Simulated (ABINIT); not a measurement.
# AlP (F-43m): G0W0 in ABINIT against the exchange cutoff, part 2 of 2

How does the gap of AlP (F-43m) converge in the exchange cutoff?

ABINIT 10.8.3; PBE and many-body steps on it, plane waves. Known limits of the many-body steps: not at the basis limit; coarse k mesh.

So far. Step 2 (Screening, 4×4×4 mesh, 69 bands, screening to 130.6 eV): Local fields lower ε∞ by 12 %. On a Γ-centred mesh this coarse the value itself is usually too large, while a short band sum pulls it down.

The database entry behind the starting cell differs from later determinations by our own check (0.1 to 0.3 % short, probably kX units), so it need not match the best structure at ambient conditions.

## Step 5: 7.2 Ha

Level of this step: G0W0 on PBE, plane waves, norm-conserving pseudopotentials (ABINIT).

The self-energy is evaluated for the states that the input lists, and the levels follow from it, in one-shot runs by the linearised quasiparticle equation.

Input file run.abi:

```
acell 3*1.0 Angstrom
rprim 
  -0.000000000000 2.725500000000 2.725500000000
  2.725500000000 -0.000000000000 2.725500000000
  2.725500000000 2.725500000000 -0.000000000000
ntypat 2
znucl 13 15
natom 2
typat 1 2
xred 
  0.000000000000 0.000000000000 0.000000000000
  0.250000000000 0.250000000000 0.250000000000
pp_dirpath "pseudos"
pseudos "Al.upf, P.upf"
ecut 18
ngkpt 4 4 4
nshiftk 1
shiftk 0 0 0
kptopt 1
chksymbreak 0
istwfk *1
occopt 1
irdwfk 1
optdriver 4
nband 69
gwcalctyp 0
ecutsigx 7.2
symsigma 1
nkptgw 2
kptgw 
  0.0000000000 0.0000000000 0.0000000000
  0.5000000000 0.5000000000 0.0000000000
bdgw 
  2 8
  3 6
ecuteps 4.8
irdscr 1
ppmodel 1
indata_prefix "in"
outdata_prefix "out"
tmpdata_prefix "tmp"
```

Run with:

```sh
OMP_NUM_THREADS=1 mpirun -n 4 abinit run.abi > log
```

The program printed:

```text
.Version 10.8.3 of ABINIT. v10.8.2 released Aug 2026.

 Symmetries : space group F-4 3 m (#216); Bravais cF (face-center cubic)
[... echo of the input left out ...]
== DATASET  1 ==================================================================
-   mpi_nproc: 4, omp_nthreads: 1 (-1 if OMP is not activated)

--- !DatasetInfo
iteration_state: {dtset: 1, }
dimensions: {natom: 2, nkpt: 8, mband: 69, nsppol: 1, nspinor: 1, nspden: 1, mpw: 1008, }
cutoff_energies: {ecut:  18.0, pawecutdg:  -1.0, }
[...]
Band     E0 <VxcDFT>   SigX SigC(E0)      Z dSigC/dE  Sig(E)    E-E0       E
[...]
5   5.439  -8.285  -4.490  -3.636   0.796  -0.257  -8.158   0.126   5.565
        6   6.343  -9.002  -4.948  -3.710   0.791  -0.264  -8.730   0.272   6.615

== END DATASET(S) ==============================================================
================================================================================

 -outvars: echo values of variables after computation  --------
           etotal      0.0000000000E+00
            nband          69
             nkpt           8
          spgroup         216
 [... the other variables as echoed above ...]

 Calculation completed.
```

Run time: 4.2 s. Hardware: 4 MPI ranks of Arm Neoverse V1, shared host; peak memory 0.42 GiB; 16 s of CPU time.

Numbers from this step:

```yaml
g0w0_gap_on_the_points_computed: 2.271 eV
starting_gap_on_the_mesh: 1.564 eV
k_of_the_valence_top: 0, 0, 0
k_of_the_conduction_bottom: 0.5, 0.5, 0
least_direct_g0w0_gap_on_the_computed_points: 4.204 eV
```

The gap on the mesh goes from 1.56 eV to 2.27 eV, a correction of +0.71 eV.

## Step 6: 12.6 Ha

run.abi: that of step 5 with these lines changed.

```diff
@@ -26,3 +26,3 @@
 gwcalctyp 0
-ecutsigx 7.2
+ecutsigx 12.6
 symsigma 1
```

The program printed:

```text
.Version 10.8.3 of ABINIT. v10.8.2 released Aug 2026.

 Symmetries : space group F-4 3 m (#216); Bravais cF (face-center cubic)
[... echo of the input left out ...]
== DATASET  1 ==================================================================
-   mpi_nproc: 4, omp_nthreads: 1 (-1 if OMP is not activated)

--- !DatasetInfo
iteration_state: {dtset: 1, }
dimensions: {natom: 2, nkpt: 8, mband: 69, nsppol: 1, nspinor: 1, nspden: 1, mpw: 1008, }
cutoff_energies: {ecut:  18.0, pawecutdg:  -1.0, }
[...]
Band     E0 <VxcDFT>   SigX SigC(E0)      Z dSigC/dE  Sig(E)    E-E0       E
[...]
5   5.439  -8.285  -4.491  -3.636   0.796  -0.257  -8.159   0.125   5.564
        6   6.343  -9.002  -4.950  -3.710   0.791  -0.264  -8.731   0.271   6.614

== END DATASET(S) ==============================================================
================================================================================

 -outvars: echo values of variables after computation  --------
           etotal      0.0000000000E+00
            nband          69
             nkpt           8
          spgroup         216
 [... the other variables as echoed above ...]

 Calculation completed.
```

It took 4.2 s on 4 MPI ranks; peak memory 0.41 GiB.

Numbers from this step:

- G0W0 gap on the points computed: 2.271 eV
- starting gap on the mesh: 1.564 eV
- k of the valence top: 0, 0, 0
- k of the conduction bottom: 0.5, 0.5, 0
- least direct G0W0 gap on the computed points: 4.201 eV

Against the run before, the gap moves by +0.000 eV.

## Step 7: 18 Ha

run.abi: that of step 6 with these lines changed.

```diff
@@ -26,3 +26,3 @@
 gwcalctyp 0
-ecutsigx 12.6
+ecutsigx 18
 symsigma 1
```

The program printed:

```text
.Version 10.8.3 of ABINIT. v10.8.2 released Aug 2026.

 Symmetries : space group F-4 3 m (#216); Bravais cF (face-center cubic)
[... echo of the input left out ...]
== DATASET  1 ==================================================================
-   mpi_nproc: 4, omp_nthreads: 1 (-1 if OMP is not activated)

--- !DatasetInfo
iteration_state: {dtset: 1, }
dimensions: {natom: 2, nkpt: 8, mband: 69, nsppol: 1, nspinor: 1, nspden: 1, mpw: 1008, }
cutoff_energies: {ecut:  18.0, pawecutdg:  -1.0, }
[...]
Band     E0 <VxcDFT>   SigX SigC(E0)      Z dSigC/dE  Sig(E)    E-E0       E
[...]
5   5.439  -8.285  -4.492  -3.636   0.796  -0.257  -8.160   0.125   5.564
        6   6.343  -9.002  -4.950  -3.710   0.791  -0.264  -8.731   0.271   6.614

== END DATASET(S) ==============================================================
================================================================================

 -outvars: echo values of variables after computation  --------
           etotal      0.0000000000E+00
            nband          69
             nkpt           8
          spgroup         216
 [... the other variables as echoed above ...]

 Calculation completed.
```

It took 4.2 s on 4 MPI ranks; peak memory 0.41 GiB.

This step gave:

```
G0W0 gap on the points computed              : 2.272 eV
starting gap on the mesh                     : 1.564 eV
k of the valence top                         : 0, 0, 0
k of the conduction bottom                   : 0.5, 0.5, 0
least direct G0W0 gap on the computed points : 4.202 eV
```

Against the run before, the gap moves by +0.001 eV.

## Step 8: Side by side

Times are wall times on 4 MPI ranks of Arm Neoverse V1, shared host, good to a factor of about two. A run's time includes the screening step that it read.

```tsv
run	mesh	bands	screening cutoff (eV)	DFT gap (eV)	gap on the mesh (eV)	direct (eV)	ε∞ used	time
1.8 Ha	4×4×4	69	130.6	1.564	1.542	4.010	10.70	7.9 s
3.6 Ha	4×4×4	69	130.6	1.564	2.193	4.182	10.70	8.8 s
7.2 Ha	4×4×4	69	130.6	1.564	2.271	4.204	10.70	9.8 s
12.6 Ha	4×4×4	69	130.6	1.564	2.271	4.201	10.70	9.8 s
18 Ha	4×4×4	69	130.6	1.564	2.272	4.202	10.70	9.8 s
```

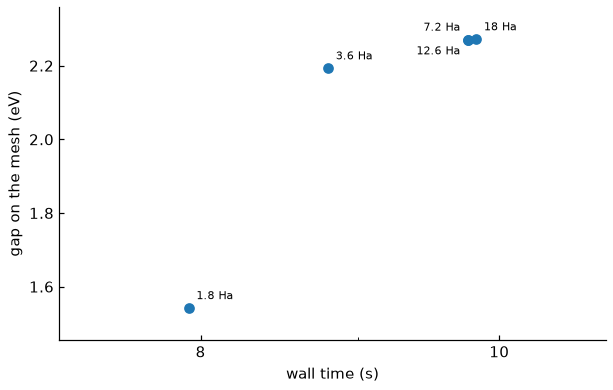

Result against wall time.

## Step 9: Results

- 1.8 Ha: 1.542 eV
- 3.6 Ha: 2.193 eV
- 7.2 Ha: 2.271 eV
- 12.6 Ha: 2.271 eV
- 18 Ha: 2.272 eV
- known limits: not at the basis limit; coarse k mesh

In words: The setting moved: exchange cutoff. From 1.8 Ha to 18 Ha the gap moves by +0.73 eV. It holds to 0.03 eV from 7.2 Ha on. Bands and screening cutoff are coupled, so a series along one setting does not show full convergence. Below the screening cutoff the correlation part is cut too. Bands and cutoff are finite, so the gap is not at the basis limit. The miss can reach some tenths of an eV and take either sign; the mesh is an error of its own. In the G0W0 runs levels were corrected at 2 k points alone, so a gap called «on the mesh» is the least over those, and an edge elsewhere would be missed. The 4×4×4 mesh is coarse for this cell, which bears on the long-range parts of exchange and screening.

[Paths, hosts, dates, memory and timing lines, banners, echoed tables and standing remarks are left out of the program output.]

[Logs are printed without paths, hosts, clocks, repeated set-up lines and the standing remarks that a program may print on its own settings, such as how far it seeks lower states.]

[Runs of the session that timed out or met a known fault of the program may be left out.]

[Hosts, paths, dates, database ids (printed as entryN), source tags and the programs' standing remarks are cut or masked in the printed files.]

[G0W0 gaps are taken among the corrected bands and points alone; a level outside them can change the order at an edge.]

[Where the unnamed code stands beside ABINIT at settings called matched, ABINIT's density can come from a denser mesh and the files from another edition; pairs whose starting gaps differed by over 0.03 eV were left out, so agreement reads better than it is.]
